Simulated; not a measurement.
# HfRh3: relaxation and properties, part 2 of 3

Aim: for HfRh3, find the equilibrium cell, see whether it has a gap, which orbitals make up the states near it and how charge is shared and compare with the cell as listed.

DFT PBE, scalar-relativistic, plane waves, PAW. Earlier steps stand in the parts before.

### Step 3. The relaxation

Contents of input.yaml:

```yaml
crystal:
  lattice:
    - [3.911, 0.0, 0.0]
    - [0.0, 3.911, 0.0]
    - [0.0, 0.0, 3.911]
  atoms:
    - { symbol: Hf, position: [0.0, 0.0, 0.0] }
    - { symbol: Rh, position: [0.0, 0.5, 0.5] }
    - { symbol: Rh, position: [0.5, 0.0, 0.5] }
    - { symbol: Rh, position: [0.5, 0.5, 0.0] }
basis:
  ecutwfc: 420
kpoints:
  mp_grid: { grid: [12, 12, 12] }
hamiltonian:
  xc: pbe
scf:
  occupations: { method: gaussian, width: 0.1 }
output:
  forces: true
  stress: true
  eigenvalues: true
  write_density: true
  write_potential: true
  elf: true
  volumetric_format: npy
relax:
  adjacent_minimum: "off"
  f_tol: 0.005
  max_steps: 80
  cell: { stress_tol: 0.05 }
```

On the command line:

```sh
> dft run input.yaml --threads 1 --pin off --max-ram 2560MiB --backend cpu --events-out ev --progress --plain --runs-dir out
```

Standard output:

```text
Warning: RAYON_NUM_THREADS=1 ignored (pool sized by the plan → 1); use --threads N
Engine: dft, aarch64-unknown-linux-gnu
Pseudopotentials: kind: paw
Pseudopotential: Hf, paw, valence charge 26, recommended cutoff 420 eV (normal), Hf.paw
Pseudopotential: Rh, paw, valence charge 17, recommended cutoff 420 eV (normal), Rh.paw
Functional definition: PBE
  parameter kappa = 0.804
  parameter beta = 0.06672455060314922
  exchange = pbe_x(kappa = kappa, mu = beta*pi^2/3)
  correlation = pbe_c(beta = beta)
Crystal: 4 atoms, lattice volume = 59.822 Å³
Basis set: ecut = 420 eV, 1189 PW (Γ), exchange–correlation on 54×54×54 points (8 copies of the dense FFT grid, shifted against one another)
Bands: 47, of which v1, the nominal top of the filled ones, is band 39 counted from 1 (38 counted from 0)
Symmetry: 48 space group operations
Space group: Pm-3m (ITA 221), of the structure as read, at distance tolerance 3.9e-5 Å
k-points: 84 of 1728
Non-local potential: Hf, projectors of the file, l = 0: 3, l = 1: 2, l = 2: 2, l = 3: 3
Non-local potential: Rh, projectors of the file, l = 0: 3, l = 1: 2, l = 2: 2, l = 3: 1
PAW form: soft (Blöchl's): semilocal exchange-correlation on the pseudo side does not see the compensation charge
PAW one-centre angular grid: Hf, 590 points (default); XC on 64 Gauss nodes
PAW one-centre angular grid: Rh, 590 points (default); XC on 64 Gauss nodes
Initial density: superposition of atomic densities (neutral atoms: chi_scale 0, normalization atom), corrected by the library's trained network
Initial wavefunctions: pseudopotential atomic-orbital guess
Functional: x = pbe(κ = 0.804, μ = 0.2195149727645171), c = pbe(β = 0.06672455060314922)
SCF iter   1: F=—  HF=-34932.901384 eV  |F-HF|=—  |Δ(HF+E_count)|=         —  Δρ=8.18e-3  dr2=1.01e-2  ethr=1.77e-3  ⟨swp⟩=5.4  Hψ=12132  notcnv=0  defer=3
preconditioner: auto → Kerker (q_TF=auto, 2.846 Å⁻¹)  [metal: Δε(μ)=0.004 eV  Ē_g=12.177 eV  σ=0.100 eV  W_gap=0.02  n_scr=26 (ndim 8)  ℏωp=34.3 eV  f_vac=0.000  D(μ)=3.52/eV (n_scr^D=32)]
SCF iter   2: F=—  HF=-34932.903253 eV  |F-HF|=—  |Δ(HF+E_count)|=   1.87e-3  Δρ=4.21e-3  dr2=3.26e-3  ethr=1.31e-5  ⟨swp⟩=2.0  Hψ=5895  notcnv=0  defer=14
SCF iter   3: F=—  HF=-34932.903035 eV  |F-HF|=—  |Δ(HF+E_count)|=   2.18e-4  Δρ=6.68e-4  dr2=3.03e-4  ethr=4.24e-6  ⟨swp⟩=2.9  Hψ=7079  notcnv=0  defer=14
SCF iter   4: F=—  HF=-34932.902737 eV  |F-HF|=—  |Δ(HF+E_count)|=   2.97e-4  Δρ=4.27e-4  dr2=9.35e-5  ethr=3.94e-7  ⟨swp⟩=2.3  Hψ=6201  notcnv=0  defer=14
SCF iter   5: F=—  HF=-34932.902777 eV  |F-HF|=—  |Δ(HF+E_count)|=   3.99e-5  Δρ=1.41e-4  dr2=1.14e-5  ethr=1.21e-7  ⟨swp⟩=2.0  Hψ=6667  notcnv=0  defer=14
SCF iter   6: F=—  HF=-34932.902773 eV  |F-HF|=—  |Δ(HF+E_count)|=   3.82e-6  Δρ=4.83e-5  dr2=1.05e-6  ethr=1.48e-8  ⟨swp⟩=2.8  Hψ=6961  notcnv=0  defer=14
SCF iter   7: F=-34932.902773 eV  HF=-34932.902773 eV  |F-HF|=4.82e-9  |Δ(HF+E_count)|=   1.05e-7  Δρ=5.72e-6  dr2=1.10e-8  ethr=1.30e-10  ⟨swp⟩=9.3  Hψ=27223  notcnv=0
SCF 1 converged in 7 iterations: F = -34932.902773 eV  dr2 = 1.10e-8
relax step   1: F+E_penalty+E_count = -34932.90277331 eV  Δ(F+E_penalty+E_count) = +0.000e0 eV  max|allowed force component| = 5.522e-29 eV/Å  Δτ_max = 0.0000 Å  P = +6.257 GPa  Ω = 59.822 Å³  (7 SCF iters, dr2 threshold 1.00e-7 eV, accepted)
Crystal: 4 atoms, lattice volume = 63.741 Å³
Basis set: ecut = 420 eV, 1237 PW (Γ), exchange–correlation on 54×54×54 points (8 copies of the dense FFT grid, shifted against one another)
Initial density: handed on by an earlier stage of this run
Initial wavefunctions: those handed on with the density
iter 1 solved again at ethr=7.80e-4 eV; its pass at ethr=3.10e-3 eV (dr2=6.01e-1 eV) is discarded
SCF iter   1: F=—  HF=-34932.967436 eV  |F-HF|=—  |Δ(HF+E_count)|=         —  Δρ=2.18e-2  dr2=6.01e-1  ethr=7.80e-4  ⟨swp⟩=1.1  Hψ=16225  notcnv=0
preconditioner: auto → Kerker (q_TF=auto, 2.816 Å⁻¹)  [metal: Δε(μ)=0.024 eV  Ē_g=11.818 eV  σ=0.100 eV  W_gap=0.14  n_scr=26 (ndim 8)  ℏωp=33.2 eV  f_vac=0.000  D(μ)=3.53/eV (n_scr^D=32)]
SCF iter   2: F=—  HF=-34932.906369 eV  |F-HF|=—  |Δ(HF+E_count)|=   6.11e-2  Δρ=1.09e-2  dr2=1.82e-1  ethr=7.80e-4  ⟨swp⟩=2.0  Hψ=4285  notcnv=0
SCF iter   3: F=—  HF=-34932.879090 eV  |F-HF|=—  |Δ(HF+E_count)|=   2.73e-2  Δρ=2.25e-3  dr2=8.53e-3  ethr=2.36e-4  ⟨swp⟩=1.8  Hψ=4352  notcnv=0
SCF iter   4: F=—  HF=-34932.878403 eV  |F-HF|=—  |Δ(HF+E_count)|=   6.88e-4  Δρ=1.44e-3  dr2=8.38e-4  ethr=1.11e-5  ⟨swp⟩=2.0  Hψ=6766  notcnv=0
SCF iter   5: F=—  HF=-34932.876839 eV  |F-HF|=—  |Δ(HF+E_count)|=   1.56e-3  Δρ=5.13e-4  dr2=1.35e-4  ethr=1.09e-6  ⟨swp⟩=3.0  Hψ=6384  notcnv=0
SCF iter   6: F=—  HF=-34932.876920 eV  |F-HF|=—  |Δ(HF+E_count)|=   8.14e-5  Δρ=8.71e-5  dr2=2.74e-6  ethr=1.75e-7  ⟨swp⟩=2.0  Hψ=6917  notcnv=0
SCF iter   7: F=—  HF=-34932.876914 eV  |F-HF|=—  |Δ(HF+E_count)|=   5.63e-6  Δρ=2.57e-5  dr2=3.71e-7  ethr=5.19e-10  ⟨swp⟩=12.1  Hψ=37182  notcnv=0
SCF iter   8: F=-34932.876914 eV  HF=-34932.876914 eV  |F-HF|=9.05e-8  |Δ(HF+E_count)|=   2.54e-8  Δρ=6.22e-6  dr2=3.91e-8  ethr=4.82e-10  ⟨swp⟩=8.3  Hψ=26146  notcnv=0
SCF 2 converged in 8 iterations: F = -34932.876914 eV  dr2 = 3.91e-8
relax step   2: F+E_penalty+E_count = -34932.87691427 eV  Δ(F+E_penalty+E_count) = +2.586e-2 eV  max|allowed force component| = 6.048e-30 eV/Å  Δτ_max = 0.0000 Å  P = -7.340 GPa  Ω = 63.741 Å³  energy of the carried Pulay correction = -2.527e-3 eV  (8 SCF iters, dr2 threshold 4.00e-7 eV, rejected (line search))
Crystal: 4 atoms, lattice volume = 61.564 Å³
Basis set: ecut = 420 eV, 1213 PW (Γ), exchange–correlation on 54×54×54 points (8 copies of the dense FFT grid, shifted against one another)
iter 1 solved again at ethr=2.30e-4 eV; its pass at ethr=3.10e-3 eV (dr2=1.77e-1 eV) is discarded
SCF iter   1: F=—  HF=-34932.957382 eV  |F-HF|=—  |Δ(HF+E_count)|=         —  Δρ=1.17e-2  dr2=1.67e-1  ethr=2.30e-4  ⟨swp⟩=1.0  Hψ=15948  notcnv=0
preconditioner: auto → Kerker (q_TF=auto, 2.832 Å⁻¹)  [metal: Δε(μ)=0.009 eV  Ē_g=12.062 eV  σ=0.100 eV  W_gap=0.05  n_scr=26 (ndim 8)  ℏωp=33.8 eV  f_vac=0.000  D(μ)=3.78/eV (n_scr^D=32)]
SCF iter   2: F=—  HF=-34932.940757 eV  |F-HF|=—  |Δ(HF+E_count)|=   1.66e-2  Δρ=6.01e-3  dr2=5.16e-2  ethr=2.17e-4  ⟨swp⟩=1.0  Hψ=3948  notcnv=0
SCF iter   3: F=—  HF=-34932.933218 eV  |F-HF|=—  |Δ(HF+E_count)|=   7.54e-3  Δρ=1.32e-3  dr2=2.76e-3  ethr=6.70e-5  ⟨swp⟩=1.1  Hψ=3960  notcnv=0
SCF iter   4: F=—  HF=-34932.932744 eV  |F-HF|=—  |Δ(HF+E_count)|=   4.74e-4  Δρ=7.67e-4  dr2=3.13e-4  ethr=3.58e-6  ⟨swp⟩=2.0  Hψ=6615  notcnv=0
SCF iter   5: F=—  HF=-34932.932418 eV  |F-HF|=—  |Δ(HF+E_count)|=   3.26e-4  Δρ=2.76e-4  dr2=3.61e-5  ethr=4.07e-7  ⟨swp⟩=2.5  Hψ=6701  notcnv=0
SCF iter   6: F=—  HF=-34932.932478 eV  |F-HF|=—  |Δ(HF+E_count)|=   6.06e-5  Δρ=4.51e-5  dr2=1.03e-6  ethr=4.69e-8  ⟨swp⟩=2.0  Hψ=6605  notcnv=0
SCF iter   7: F=—  HF=-34932.932477 eV  |F-HF|=—  |Δ(HF+E_count)|=   8.56e-7  Δρ=1.05e-5  dr2=5.57e-8  ethr=1.34e-9  ⟨swp⟩=2.1  Hψ=5906  notcnv=0
SCF iter   8: F=—  HF=-34932.932477 eV  |F-HF|=—  |Δ(HF+E_count)|=   9.50e-9  Δρ=3.35e-6  dr2=9.45e-9  ethr=7.23e-11  ⟨swp⟩=2.0  Hψ=6936  notcnv=0
SCF iter   9: F=—  HF=-34932.932477 eV  |F-HF|=—  |Δ(HF+E_count)|=   7.74e-9  Δρ=8.38e-7  dr2=4.82e-10  ethr=1.23e-11  ⟨swp⟩=2.0  Hψ=6880  notcnv=0
SCF iter  10: F=—  HF=-34932.932477 eV  |F-HF|=—  |Δ(HF+E_count)|=  1.46e-11  Δρ=3.87e-7  dr2=1.01e-10  ethr=1.00e-12  ⟨swp⟩=2.0  Hψ=4294  notcnv=0
SCF iter  11: F=-34932.932477 eV  HF=-34932.932477 eV  |F-HF|=7.28e-12  |Δ(HF+E_count)|=  2.91e-11  Δρ=1.58e-7  dr2=1.37e-11  ethr=1.00e-12  ⟨swp⟩=5.7  Hψ=17654  notcnv=0
SCF 3 converged in 11 iterations: F = -34932.932477 eV  dr2 = 1.37e-11
relax step   3: F+E_penalty+E_count = -34932.93247742 eV  Δ(F+E_penalty+E_count) = -2.970e-2 eV  max|allowed force component| = 1.747e-29 eV/Å  Δτ_max = 0.0000 Å  P = -0.401 GPa  Ω = 61.564 Å³  energy of the carried Pulay correction = -1.143e-3 eV  (11 SCF iters, accepted)
Crystal: 4 atoms, lattice volume = 61.452 Å³
iter 1 solved again at ethr=6.07e-7 eV; its pass at ethr=3.10e-3 eV (dr2=4.67e-4 eV) is discarded
SCF iter   1: F=—  HF=-34932.932705 eV  |F-HF|=—  |Δ(HF+E_count)|=         —  Δρ=6.14e-4  dr2=4.60e-4  ethr=6.07e-7  ⟨swp⟩=1.0  Hψ=12026  notcnv=0
preconditioner: auto → Kerker (q_TF=auto, 2.833 Å⁻¹)  [metal: Δε(μ)=0.013 eV  Ē_g=12.043 eV  σ=0.100 eV  W_gap=0.07  n_scr=26 (ndim 8)  ℏωp=33.8 eV  f_vac=0.000  D(μ)=3.72/eV (n_scr^D=32)]
SCF iter   2: F=—  HF=-34932.932664 eV  |F-HF|=—  |Δ(HF+E_count)|=   4.03e-5  Δρ=3.15e-4  dr2=1.43e-4  ethr=5.97e-7  ⟨swp⟩=1.0  Hψ=3948  notcnv=0
SCF iter   3: F=—  HF=-34932.932696 eV  |F-HF|=—  |Δ(HF+E_count)|=   3.15e-5  Δρ=7.72e-5  dr2=9.07e-6  ethr=1.85e-7  ⟨swp⟩=1.9  Hψ=4320  notcnv=0
SCF iter   4: F=—  HF=-34932.932693 eV  |F-HF|=—  |Δ(HF+E_count)|=   3.03e-6  Δρ=4.27e-5  dr2=1.56e-6  ethr=1.18e-8  ⟨swp⟩=2.0  Hψ=6300  notcnv=0
iter 5 did not close the SCF: its close was put off for the readings that it lacked (scf_convergence_deferred on its scf_iter line)
SCF iter   5: F=-34932.932692 eV  HF=-34932.932692 eV  |F-HF|=3.36e-8  |Δ(HF+E_count)|=   6.11e-7  Δρ=1.47e-5  dr2=1.07e-7  ethr=2.02e-9  ⟨swp⟩=2.0  Hψ=5717  notcnv=0
SCF iter   6: F=-34932.932692 eV  HF=-34932.932692 eV  |F-HF|=5.12e-9  |Δ(HF+E_count)|=   8.95e-9  Δρ=1.78e-6  dr2=1.97e-9  ethr=1.39e-10  ⟨swp⟩=5.8  Hψ=24884  notcnv=0
SCF 4 converged in 6 iterations: F = -34932.932692 eV  dr2 = 1.97e-9
relax step   4: F+E_penalty+E_count = -34932.93269223 eV  Δ(F+E_penalty+E_count) = -2.148e-4 eV  max|allowed force component| = 1.210e-29 eV/Å  Δτ_max = 0.0000 Å  P = -0.004 GPa  Ω = 61.452 Å³  energy of the carried Pulay correction = -1.070e-3 eV  (6 SCF iters, dr2 threshold 4.00e-7 eV, accepted)
Initial wavefunctions: pseudopotential atomic-orbital guess (no wavefunctions were taken with the density)
iter 1 solved again at ethr=4.12e-8 eV; its pass at ethr=3.10e-3 eV (dr2=3.17e-5 eV) is discarded
SCF iter   1: F=—  HF=-34932.933216 eV  |F-HF|=—  |Δ(HF+E_count)|=         —  Δρ=5.57e-4  dr2=4.32e-6  ethr=4.12e-8  ⟨swp⟩=3.0  Hψ=22172  notcnv=0
preconditioner: auto → Kerker (q_TF=auto, 2.833 Å⁻¹)  [metal: Δε(μ)=0.013 eV  Ē_g=12.041 eV  σ=0.100 eV  W_gap=0.07  n_scr=26 (ndim 8)  ℏωp=33.8 eV  f_vac=0.000  D(μ)=3.71/eV (n_scr^D=32)]
SCF iter   2: F=—  HF=-34932.933608 eV  |F-HF|=—  |Δ(HF+E_count)|=   3.91e-4  Δρ=2.84e-4  dr2=1.20e-6  ethr=5.60e-9  ⟨swp⟩=2.0  Hψ=4658  notcnv=0
SCF iter   3: F=—  HF=-34932.933719 eV  |F-HF|=—  |Δ(HF+E_count)|=   1.11e-4  Δρ=5.81e-5  dr2=5.35e-8  ethr=1.56e-9  ⟨swp⟩=2.0  Hψ=4833  notcnv=0
SCF iter   4: F=—  HF=-34932.933723 eV  |F-HF|=—  |Δ(HF+E_count)|=   4.71e-6  Δρ=2.56e-6  dr2=2.10e-9  ethr=6.94e-11  ⟨swp⟩=2.1  Hψ=6931  notcnv=0
SCF iter   5: F=—  HF=-34932.933723 eV  |F-HF|=—  |Δ(HF+E_count)|=  4.44e-10  Δρ=5.83e-7  dr2=1.71e-10  ethr=2.72e-12  ⟨swp⟩=2.0  Hψ=6879  notcnv=0
SCF iter   6: F=—  HF=-34932.933723 eV  |F-HF|=—  |Δ(HF+E_count)|=  5.82e-11  Δρ=2.36e-7  dr2=2.05e-11  ethr=1.00e-12  ⟨swp⟩=5.1  Hψ=16942  notcnv=0
SCF iter   7: F=-34932.933723 eV  HF=-34932.933723 eV  |F-HF|=7.28e-12  |Δ(HF+E_count)|=  1.46e-11  Δρ=4.80e-8  dr2=1.22e-12  ethr=1.00e-12  ⟨swp⟩=5.0  Hψ=15557  notcnv=0
SCF 5 converged in 7 iterations: F = -34932.933723 eV  dr2 = 1.22e-12
relax step   5: F+E_penalty+E_count = -34932.93372324 eV  Δ(F+E_penalty+E_count) = -1.031e-3 eV  max|allowed force component| = 1.657e-29 eV/Å  Δτ_max = 0.0000 Å  P = -0.008 GPa  Ω = 61.452 Å³  stress off target by 8.26e-3 GPa  SCF on the basis re-selected at this cell (its energy is not comparable with the rows above)  (7 SCF iters)
basis re-selected at this cell: Δ(F+E_penalty+E_count) = -1.031e-3 eV, ΔP = -0.004 GPa vs the last step (what re-selecting the basis moved, of the pressure what is left beyond the Pulay correction that the steps carried, after the strain that the cell walked since its last selection, with what the two solves' SCF thresholds leave and, on support functions, any second-order correction that the steps lacked; it is no measure of the basis error at this ecutwfc). This SCF's stress stands 8.26e-3 GPa from its target on what of the cell is left free (relax.cell.stress_tol is 5.00e-2 GPa) and its largest allowed force component is 1.66e-29 eV/Å (relax.f_tol is 5.00e-3 eV/Å): within both
SCF converged after 7 iterations
Free energy (F): -34932.933723 eV
Harris-Foulkes:  -34932.933723 eV  (|F-HF|=7.28e-12)
Internal energy: -34932.915166 eV  (E = F + TS)
E sigma→0 (E₀):  -34932.924444 eV
Entropy (-TS):   -0.018558 eV (-4.639 meV/atom)
Fermi energy:    21.828422 eV
--- Per-component energies (eV) ---
  E_band       = -160.339808
  E_kinetic    = 2146.407940
  E_local      = -9557.764054  (includes V_loc(G=0)·N_el)
  E_nonlocal   = -179.144273
  E_hartree    = 3963.868506
  E_xc         = -967.512812
  E_vxc        = -1104.140940  (∫ρ·V_xc dr)
  E_paw        = -17689.720081  (= ΣΔE_a)
  E_vpaw       = 606.561721  (= ΣTr[D̂ρ^β])
  E_aug_tail   = 0.002692  (compensation charges beyond the density's cutoff)
  E_ewald      = -12649.053083
  E_smearing   = -0.018558  (= −TS)
  E_closure    = 0.000000  (closes the sum)
  Σ components = -34932.933723   (vs F -34932.933723, Δ=0.00e0)
--- Forces (eV/Å), atoms counted from 1 ---
  atom   1  Hf    -0.00000000    -0.00000000     0.00000000
  atom   2  Rh    -0.00000000     0.00000000     0.00000000
  atom   3  Rh     0.00000000    -0.00000000    -0.00000000
  atom   4  Rh     0.00000000     0.00000000     0.00000000
  max |Σ_I F_I| component: 9.47e-30 eV/Å
--- Stress (GPa, compression-positive) ---
       -0.008260      -0.000000       0.000000
       -0.000000      -0.008260      -0.000000
        0.000000      -0.000000      -0.008260
  P = ⅓ Tr σ = -0.0083 GPa (-0.083 kbar)
--- Band table (eV; the first three rows and the last of 84) ---
  k-point 0: bands = ["-56.3278", "-56.2572", "-56.2572", "-39.6640", "-24.3635", "-24.3635", "-24.3635", "-24.1691", "-24.1691", "-24.1691", "-24.0133", "-24.0133", "-24.0133", "-8.3401", "-8.3401", "-8.3401", "10.3948", "10.3948", "10.3948", "10.3991", "10.3991", "10.3991", "10.4036", "14.4563", "16.5840", "16.5840", "16.7364", "17.1135", "17.1135", "17.1135", "19.8642", "19.8642", "19.8642", "21.6092", "21.6092", "22.4653", "22.9296", "22.9296", "22.9296", "25.4859", "25.4859", "25.4859", "25.9560", "25.9560", "27.7155", "27.7155", "27.7155"]
  k-point 1: bands = ["-56.3267", "-56.2583", "-56.2572", "-39.6640", "-24.3600", "-24.3600", "-24.3579", "-24.1701", "-24.1701", "-24.1694", "-24.0192", "-24.0157", "-24.0157", "-8.3452", "-8.3410", "-8.3410", "10.3942", "10.3946", "10.3946", "10.3981", "10.3991", "10.3991", "10.4033", "14.5511", "16.6401", "16.6525", "16.7899", "17.1501", "17.1717", "17.1717", "19.8098", "19.9006", "19.9006", "21.5468", "21.6189", "22.4009", "22.6764", "22.6764", "22.9298", "24.8988", "25.4579", "25.4579", "25.8821", "26.1716", "27.6968", "27.8778", "27.8778"]
  k-point 2: bands = ["-56.3236", "-56.2614", "-56.2572", "-39.6640", "-24.3502", "-24.3502", "-24.3417", "-24.1732", "-24.1732", "-24.1703", "-24.0364", "-24.0225", "-24.0225", "-8.3588", "-8.3435", "-8.3435", "10.3924", "10.3940", "10.3940", "10.3954", "10.3990", "10.3990", "10.4023", "14.8290", "16.7905", "16.8513", "16.9497", "17.2581", "17.3449", "17.3449", "19.6533", "20.0028", "20.0028", "21.3678", "21.6419", "22.0850", "22.0850", "22.2120", "22.9304", "23.8925", "25.2332", "25.2332", "25.6824", "26.1820", "27.6479", "28.4055", "28.4055"]
  k-point 83: bands = ["-56.2804", "-56.2804", "-56.2804", "-39.6622", "-24.4415", "-24.3542", "-24.3542", "-24.3542", "-24.0510", "-24.0510", "-24.0510", "-24.0084", "-24.0084", "-8.3705", "-8.3705", "-8.3705", "10.3943", "10.3943", "10.3943", "10.3987", "10.3987", "10.3987", "10.4000", "16.6233", "16.8177", "16.8177", "16.8177", "19.2723", "19.2723", "19.2723", "19.9084", "19.9084", "19.9084", "20.2753", "20.2753", "22.5419", "22.5419", "22.5419", "22.7978", "23.2369", "23.2369", "23.2369", "25.3109", "25.3109", "25.3109", "26.9931", "26.9931"]
--- Relaxed structure (4 steps of the walk, 3 accepted, 1 SCFs on fresh bases) ---
  F+E_penalty+E_count = -34932.93372324 eV   max|allowed force component| = 1.657e-29 eV/Å   (the final SCF, on the basis selected at the relaxed cell)
  cell:  # Å, volume = 61.4517 Å³
    - [3.9461906571917926, -2.728400754548584e-34, -2.5679065925163143e-34]
    - [-1.6049416203226965e-35, 3.9461906571917926, -6.419766481290786e-35]
    - [0.0, -6.419766481290786e-35, 3.9461906571917926]
  atoms:
    - { symbol: Hf, position: [-5.435099954916194e-47, -8.747478468212759e-49, -1.049697416185531e-48] }
    - { symbol: Rh, position: [4.4321120805103834e-48, 0.5, 0.5] }
    - { symbol: Rh, position: [0.5, 4.4995993894402114e-48, 0.5] }
    - { symbol: Rh, position: [0.5, 0.5, 4.5543910659971014e-48] }
```

Wall time 2.6 min (1 thread of Arm Neoverse N1, shared host); peak memory 0.53 GiB.

Relaxation path:

```csv
step,E - E(step 1) (eV/cell),largest force component (eV/Å),pressure (GPa),volume (Å³)
1,0.0000,0.0000,6.26,59.82
2,0.0259,0.0000,-7.34,63.74
3,-0.0297,0.0000,-0.40,61.56
4,-0.0299,0.0000,0.00,61.45
5,-0.0310,0.0000,-0.01,61.45
```

Step 1 is the start. Step 5 repeats the geometry before it on a plane-wave basis chosen anew for that cell, so its energy need not be comparable with the rows above. Step 2 was tried and not accepted.

|  | before | after | change |
| --- | --- | --- | --- |
| a (Å) | 3.911 | 3.946 | +0.9 % |
| b (Å) | 3.911 | 3.946 | +0.9 % |
| c (Å) | 3.911 | 3.946 | +0.9 % |
| volume (Å³/atom) | 14.96 | 15.36 | +2.7 % |
| shortest distance (Å) | 2.765 | 2.790 | +0.9 % |
| space group (0.01 Å) | Pm-3m | Pm-3m | same |

Forces and stress were held to the start's 48 operations: a distortion of lower symmetry was not tested.

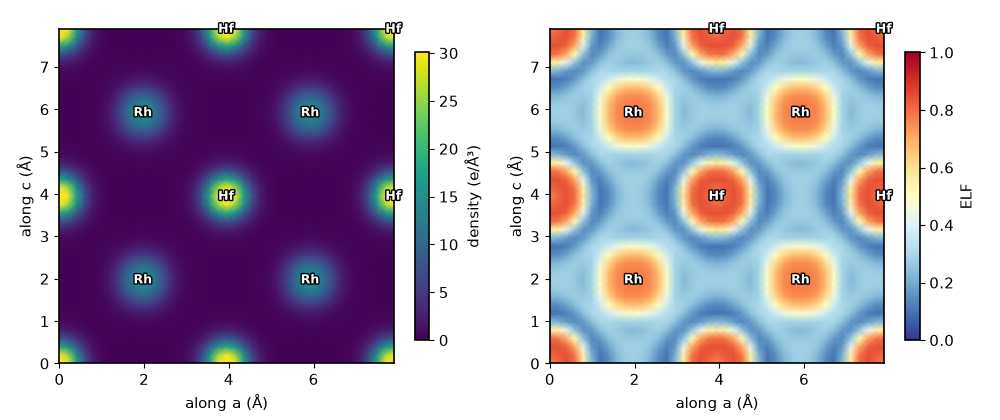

Density (left) and ELF (right) in a lattice plane of the grid's cell (edges 3.95 and 3.95 Å, at 0.000 of the third edge), which holds Hf and Rh. Only atoms in the plane are labelled; the density scale stops at 30.06 e/Å³. Both are smooth fields of the valence electrons: close to the nuclei they are not physical.

[end of part 2 of 3]
